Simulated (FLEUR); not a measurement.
# FeBiO3: parallel and opposed starts, part 2 of 3

Wanted: the moments of FeBiO3 and the energy of each order that was tried.

FLEUR MaX-R8.1; PBE with U = 4.5 eV on Fe d; all-electron FLAPW, Dirac cores, scalar-relativistic bands.

So far. Step 2 (Run 1 (ferro ++)): After 21 cycles the largest moment stands at 4.29 μB.

## Step 3: Run 2 (antiferro +-)

An opposed order shows whether neighbours prefer unlike signs.

File inp.xml:

```
<?xml version="1.0" encoding="UTF-8" standalone="no"?>
<fleurInput fleurInputVersion="0.39">
   <comment>
      FeBiO3
   </comment>
   <calculationSetup>
      <cutoffs Kmax="4.4" Gmax="13.2" GmaxXC="13.2" numbands="0"/>
      <scfLoop itmax="120" minDistance="0.0001" maxIterBroyd="15" imix="Anderson" alpha="0.05" precondParam="0.0" spinf="2.0" sdNocoIR="T"/>
      <coreElectrons ctail="T" frcor="F" kcrel="0" coretail_lmax="0"/>
      <xcFunctional name="pbe" relativisticCorrections="F"/>
      <magnetism jspins="2"/>
      <soc l_soc="F" theta="0.0" phi="0.0" spav="F"/>
      <expertModes spex="0" secvar="F"/>
      <geometryOptimization l_f="F" forcealpha="1.0" forcemix="BFGS" epsdisp="0.00001" epsforce="0.00001"/>
      <ldaU l_linMix="F" mixParam="0.05" spinf="1.0"/>
   </calculationSetup>
   <cell>
      <bzIntegration valenceElectrons="98.0" mode="hist" fermiSmearingEnergy="0.00183747">
         <kPointListSelection listName="default-1"/>
         <xi:include xmlns:xi="http://www.w3.org/2001/XInclude" href="kpts.xml"> </xi:include>
      </bzIntegration>
      <xi:include xmlns:xi="http://www.w3.org/2001/XInclude" href="sym.xml"> </xi:include>
      <bulkLattice scale="1.0">
         <bravaisMatrix>
            <row-1>    5.2795168469074802     3.0481304728061547     8.7349440565275120</row-1>
            <row-2>   -5.2795168469074802     3.0481304728061547     8.7349440565275120</row-2>
            <row-3>    0.0000000000000000    -6.0962609454800285     8.7349440565842045</row-3>
         </bravaisMatrix>
      </bulkLattice>
   </cell>
   <atomSpecies>
      <species name="Iron (Fe) 4.001" element="Fe" atomicNumber="26">
         <mtSphere radius="2.28" gridPoints="753" logIncrement="0.016"/>
         <atomicCutoffs lmax="8" lnonsphr="6"/>
         <electronConfig flipSpins="F">
            <coreConfig>(1s1/2) (2s1/2) (2p1/2) (2p3/2)</coreConfig>
            <valenceConfig>(3s1/2) (3p1/2) (3p3/2) (4s1/2) (3d3/2) (3d5/2)</valenceConfig>
            <stateOccupation state="(3d3/2)" spinUp="2.0" spinDown="0.4"/>
            <stateOccupation state="(3d5/2)" spinUp="3.0" spinDown="0.6"/>
         </electronConfig>
         <energyParameters s="4" p="4" d="3" f="4"/>
         <ldaU l="2" U="4.5" J="0.0" l_amf="F"/>
         <lo type="SCLO" l="0" n="3" eDeriv="0"/>
         <lo type="SCLO" l="1" n="3" eDeriv="0"/>
      </species>
      <species name="Iron (Fe) -4.001" element="Fe" atomicNumber="26">
         <mtSphere radius="2.28" gridPoints="753" logIncrement="0.016"/>
         <atomicCutoffs lmax="8" lnonsphr="6"/>
         <electronConfig flipSpins="F">
            <coreConfig>(1s1/2) (2s1/2) (2p1/2) (2p3/2)</coreConfig>
            <valenceConfig>(3s1/2) (3p1/2) (3p3/2) (4s1/2) (3d3/2) (3d5/2)</valenceConfig>
            <stateOccupation state="(3d3/2)" spinUp="0.4" spinDown="2.0"/>
            <stateOccupation state="(3d5/2)" spinUp="0.6" spinDown="3.0"/>
         </electronConfig>
         <energyParameters s="4" p="4" d="3" f="4"/>
         <ldaU l="2" U="4.5" J="0.0" l_amf="F"/>
         <lo type="SCLO" l="0" n="3" eDeriv="0"/>
         <lo type="SCLO" l="1" n="3" eDeriv="0"/>
      </species>
      <species name="Bismuth (Bi)" element="Bi" atomicNumber="83">
         <mtSphere radius="2.8" gridPoints="925" logIncrement="0.015"/>
         <atomicCutoffs lmax="10" lnonsphr="8"/>
         <electronConfig flipSpins="F">
            <coreConfig>(1s1/2) (2s1/2) (2p1/2) (2p3/2) (3s1/2) (3p1/2) (3p3/2) (4s1/2) (3d3/2) (3d5/2) (4p1/2) (4p3/2) (5s1/2) (4d3/2) (4d5/2) (5p1/2) (5p3/2) (4f5/2) (4f7/2)</coreConfig>
            <valenceConfig>(6s1/2) (5d3/2) (5d5/2) (6p1/2) (6p3/2)</valenceConfig>
            <stateOccupation state="(6p1/2)" spinUp="0.500000" spinDown="0.500000"/>
            <stateOccupation state="(6p3/2)" spinUp="1.000000" spinDown="1.000000"/>
         </electronConfig>
         <energyParameters s="6" p="6" d="6" f="5"/>
         <lo type="SCLO" l="2" n="5" eDeriv="0"/>
      </species>
      <species name="Oxygen (O)" element="O" atomicNumber="8">
         <mtSphere radius="1.29" gridPoints="427" logIncrement="0.024"/>
         <atomicCutoffs lmax="6" lnonsphr="4"/>
         <electronConfig flipSpins="F">
            <coreConfig>(1s1/2)</coreConfig>
            <valenceConfig>(2s1/2) (2p1/2) (2p3/2)</valenceConfig>
            <stateOccupation state="(2p1/2)" spinUp="0.666667" spinDown="0.666667"/>
            <stateOccupation state="(2p3/2)" spinUp="1.333333" spinDown="1.333333"/>
         </electronConfig>
         <energyParameters s="2" p="2" d="3" f="4"/>
      </species>
   </atomSpecies>
   <atomGroups>
      <atomGroup species="Iron (Fe) 4.001">
         <relPos label="                   1">.2212000000 .2212000000 .2212000000</relPos>
         <force calculate="T" relaxXYZ="TTT"/>
      </atomGroup>
      <atomGroup species="Iron (Fe) -4.001">
         <relPos label="                   2">-.2788000000 -.2788000000 -.2788000000</relPos>
         <force calculate="T" relaxXYZ="TTT"/>
      </atomGroup>
      <atomGroup species="Bismuth (Bi)">
         <relPos label="                   3">.0000000000 .0000000000 .0000000000</relPos>
         <force calculate="T" relaxXYZ="TTT"/>
      </atomGroup>
      <atomGroup species="Bismuth (Bi)">
         <relPos label="                   4">1.000/2.000 1.000/2.000 1.000/2.000</relPos>
         <force calculate="T" relaxXYZ="TTT"/>
      </atomGroup>
      <atomGroup species="Oxygen (O)">
         <relPos label="                   5">.3973000000 -.4767000000 -.0577000000</relPos>
         <relPos label="                   6">-.0577000000 .3973000000 -.4767000000</relPos>
         <relPos label="                   7">-.4767000000 -.0577000000 .3973000000</relPos>
         <force calculate="T" relaxXYZ="TTT"/>
      </atomGroup>
      <atomGroup species="Oxygen (O)">
         <relPos label="                   8">.4423000000 .0233000000 -.1027000000</relPos>
         <relPos label="                   9">.0233000000 -.1027000000 .4423000000</relPos>
         <relPos label="                  10">-.1027000000 .4423000000 .0233000000</relPos>
         <force calculate="T" relaxXYZ="TTT"/>
      </atomGroup>
   </atomGroups>
   <output dos="F" band="F" slice="F">
      <bandDOS minEnergy="-.5*Htr" maxEnergy="0.5*Htr" sigma="0.015" storeEVData="T"/>
      <plotting iplot="0" polar="F">
         <plot TwoD="T" vec1="  1.0  0.0  0.0" vec2="  0.0  1.0  0.0" vec3="  0.0  0.0  1.0" zero="  0.0  0.0  0.0" file="plot"/>
      </plotting>
      <moessbauerParams electricFieldGradient="F" isomerShift="F" coreHyperfine="F" valenceHyperfine="F"/>
   </output>
</fleurInput>
```

File crystal.txt:

```
FeBiO3
&input film=F cartesian=F /
2.79380000000  1.61300118209  4.62233333329
-2.79380000000  1.61300118209  4.62233333329
0.00000000000  -3.22600236411  4.62233333332
1.8897261246
1.0 1.0 1.0

10
26 0.22120000000  0.22120000000  0.22120000000 : 4.001
26 0.72120000000  0.72120000000  0.72120000000 : -4.001
83 0.00000000000  0.00000000000  0.00000000000
83 0.50000000000  0.50000000000  0.50000000000
8 0.39730000000  0.52330000000  0.94230000000
8 0.94230000000  0.39730000000  0.52330000000
8 0.52330000000  0.94230000000  0.39730000000
8 0.44230000000  0.02330000000  0.89730000000
8 0.02330000000  0.89730000000  0.44230000000
8 0.89730000000  0.44230000000  0.02330000000

&kpt div1=6 div2=6 div3=6 gamma=T /
```

On the command line:

```bash
OMP_NUM_THREADS=1 inpgen -f crystal.txt > inpgen.log  # inp.xml is then edited as shown
OMP_NUM_THREADS=1 mpirun -n 8 fleur_MPI > fleur.log
```

What it wrote:

```text
[banner, memory and clock lines left out]
Welcome to FLEUR        (www.flapw.de)
      MaX-Release 8.1          (www.max-centre.eu)

 ========== k-point set info ==========
 Selected k-point list: default-1
 k-point list type: mesh
 6 x 6 x 6
 Number of k points: 40

 ------------Calculation Setup---------------------------
 Number of PE/node        :            8
 Number of OMP-threads    :            1
 k-points in parallel     :            8
 pe's per k-point         :            1
 No of k-point loops      :            5
 Eigenvalue solver        :       lapack
 Number of basis functions:         1343
 Approximate size of matrices (H+S) per k-point:         0.054 GB
 no density matrix found ... skipping LDA+U
 Reset of history
 Iteration:     1   Distance:      26.88932478 me/bohr^3
 Iteration:     2   Distance:      23.58188297 me/bohr^3
 Iteration:     3   Distance:      19.72568354 me/bohr^3
 Iteration:     4   Distance:       9.24780055 me/bohr^3
 Iteration:     5   Distance:       8.95798790 me/bohr^3
 Iteration:     6   Distance:       5.29607353 me/bohr^3
 Iteration:     7   Distance:       3.54813045 me/bohr^3
 Iteration:     8   Distance:       0.99930036 me/bohr^3
 Iteration:     9   Distance:       1.31073503 me/bohr^3
 Iteration:    10   Distance:       0.48936448 me/bohr^3
 Iteration:    11   Distance:       0.33982635 me/bohr^3
 Iteration:    12   Distance:       0.08337180 me/bohr^3
 Iteration:    13   Distance:       0.03023086 me/bohr^3
 Iteration:    14   Distance:       0.02526128 me/bohr^3
 Iteration:    15   Distance:       0.01579435 me/bohr^3
 Iteration:    16   Distance:       0.00513624 me/bohr^3
 Iteration:    17   Distance:       0.00492539 me/bohr^3
 Iteration:    18   Distance:       0.00309208 me/bohr^3
 Iteration:    19   Distance:       0.00161127 me/bohr^3
 Iteration:    20   Distance:       0.00095545 me/bohr^3
 Iteration:    21   Distance:       0.00036034 me/bohr^3
 Iteration:    22   Distance:       0.00026457 me/bohr^3
 Iteration:    23   Distance:       0.00013023 me/bohr^3
 Iteration:    24   Distance:       0.00004142 me/bohr^3

 ********************************************************************
 Run finished successfully
 Stop message:
   all done
 ********************************************************************

--- out.xml (last complete iteration) ---
<iteration numberForCurrentRun="   24" overallNumber="   24">
         [... left out ...]
         <bandgap value="2.4782412898" units="eV"/>
         <sumValenceSingleParticleEnergies value="-20.2551641133" units="Htr"/>
         <FermiEnergy value="0.4820053726" units="Htr"/>
         <valenceDensity>
            <mtCharges spin="1">
               <mtCharge atomType="1" total="9.3255087" s="1.1608023" p="3.2039098" d="4.9015787" f="0.0428303"/>
               <mtCharge atomType="2" total="5.1753013" s="1.1484579" p="3.1917921" d="0.7738628" f="0.0443600"/>
               <mtCharge atomType="3" total="6.5257333" s="0.8648277" p="0.5069051" d="5.0657302" f="0.0625467"/>
               <mtCharge atomType="4" total="6.5308881" s="0.8637815" p="0.5125742" d="5.0653058" f="0.0629998"/>
               <mtCharge atomType="5" total="2.0442333" s="0.6429956" p="1.3994729" d="0.0015662" f="0.0001646"/>
               <mtCharge atomType="6" total="2.0059543" s="0.6413079" p="1.3632277" d="0.0012745" f="0.0001205"/>
            </mtCharges>
            <mtCharges spin="2">
               <mtCharge atomType="1" total="5.1752666" s="1.1484414" p="3.1917699" d="0.7738623" f="0.0443618"/>
               <mtCharge atomType="2" total="9.3255009" s="1.1608042" p="3.2039134" d="4.9015676" f="0.0428289"/>
               <mtCharge atomType="3" total="6.5309053" s="0.8637828" p="0.5125850" d="5.0653086" f="0.0630016"/>
               <mtCharge atomType="4" total="6.5257212" s="0.8648270" p="0.5068978" d="5.0657282" f="0.0625452"/>
               <mtCharge atomType="5" total="2.0059661" s="0.6413085" p="1.3632388" d="0.0012745" f="0.0001205"/>
               <mtCharge atomType="6" total="2.0442466" s="0.6429962" p="1.3994856" d="0.0015662" f="0.0001646"/>
            </mtCharges>
            <spinDependentCharge spin="1" total="49.0000000" interstitial="9.2920055" mtSpheres="39.7079945"/>
            <spinDependentCharge spin="2" total="49.0000000" interstitial="9.2919679" mtSpheres="39.7080321"/>
            <totalCharge value="98.0000000000"/>
         </valenceDensity>
         [... left out ...]
         <magneticMomentsInMTSpheres units="muBohr">
            <globalMagMoment atomType="1" vec="0.00000   0.00000   4.15024"/>
            <localMagMoment atomType="1" vec="0.00000   0.00000   4.15024"/>
            <globalMagMoment atomType="2" vec="0.00000   0.00000  -4.15020"/>
            <localMagMoment atomType="2" vec="0.00000   0.00000  -4.15020"/>
            <globalMagMoment atomType="3" vec="0.00000   0.00000  -0.00517"/>
            <localMagMoment atomType="3" vec="0.00000   0.00000  -0.00517"/>
            <globalMagMoment atomType="4" vec="0.00000   0.00000   0.00517"/>
            <localMagMoment atomType="4" vec="0.00000   0.00000   0.00517"/>
            <globalMagMoment atomType="5" vec="0.00000   0.00000   0.03827"/>
            <localMagMoment atomType="5" vec="0.00000   0.00000   0.03827"/>
            <globalMagMoment atomType="6" vec="0.00000   0.00000  -0.03829"/>
            <localMagMoment atomType="6" vec="0.00000   0.00000  -0.03829"/>
         </magneticMomentsInMTSpheres>
         [... left out ...]
         <totalEnergy value="   -46160.0138257649" units="Htr">
            <sumOfEigenvalues value="   -28380.0329084106">
               <coreElectrons value="-28359.7777442972"/>
               <valenceElectrons value="-20.2551641133"/>
            </sumOfEigenvalues>
            <densityCoulombPotentialIntegral value="-80648.7770550519"/>
            <densityEffectivePotentialIntegral value="-81903.8408894381"/>
            <chargeDenXCDenIntegral value="-960.6708152301"/>
            <FockExchangeEnergyValence value="0.0000000000"/>
            <FockExchangeEnergyCore value="0.0000000000"/>
         [... left out ...]
            <dftUCorrection value="-0.8207527392"/>
            <tkbTimesEntropy value="0.0000000000"/>
            <freeEnergy value="-46160.0138257649"/>
            <extrapolationTo0K value="-46160.0138257649"/>
         </totalEnergy>
         [... left out ...]
         <ldaUDensityMatrixConvergence>
            <distance spin="1" distance="0.000001"/>
            <distance spin="2" distance="0.000001"/>
         </ldaUDensityMatrixConvergence>
         <densityConvergence units="me/bohr^3">
            <chargeDensity spin="1" distance="0.0000256948"/>
            <chargeDensity spin="2" distance="0.0000249023"/>
            <overallChargeDensity distance="0.0000414207"/>
            <spinDensity distance="0.0000290692"/>
         </densityConvergence>
      </iteration>
```

The job ended after 9.3 min (8 MPI ranks of Arm Neoverse V2, shared host; peak memory 1.7 GiB).

Spin moment in the muffin-tin sphere by atom:

```
atom  spin moment in the muffin-tin sphere (μB)
 Fe1                                       4.15
 Fe2                                      -4.15
 Bi3                                      -0.01
 Bi4                                       0.01
  O5                                       0.04
  O6                                       0.04
  O7                                       0.04
  O8                                      -0.04
  O9                                      -0.04
 O10                                      -0.04
```

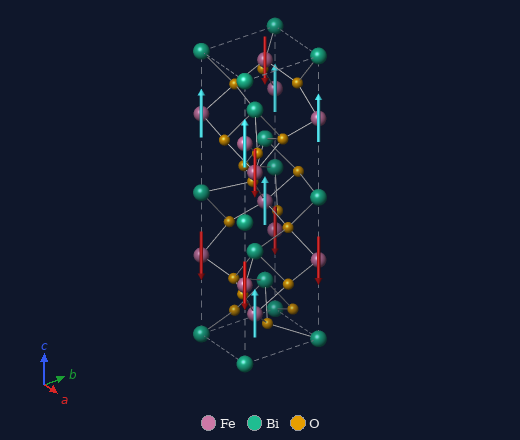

Spin moment in the muffin-tin sphere as arrows, the longest 4.15 μB. Up and down stand for the sign. Arrows give size and sign along the axis of quantisation, drawn up and down the page. The two directions have two colours. Bonds to atoms that aren't drawn are left out. Some periodic images of atoms are drawn too.

This step gave:

* free energy: -1256077.9653 eV
* program's band gap on this mesh (in a metal only a level spacing): 2.478 eV
* magnetization: 0 μB
* final state: antiferromagnetic

It lies 233 meV a seeded atom under the first start, and its largest moment is 4.15 μB against 4.29 μB.

(Part 2 of 3 ends here.)

[Logs and program files are shortened in this print: banners, set-up blocks, solver, clock and traceback lines can be left out without a mark of their own.]

[Logs are printed without paths, hosts, clocks, repeated set-up lines and the standing remarks that a program may print on its own settings, such as how far it seeks lower states.]

[Hosts, paths, dates, database ids (printed as entryN), source tags and the programs' standing remarks are cut or masked in the printed files.]

[Where a cell is said to come from a database of computed structures, the database is the Materials Project.]
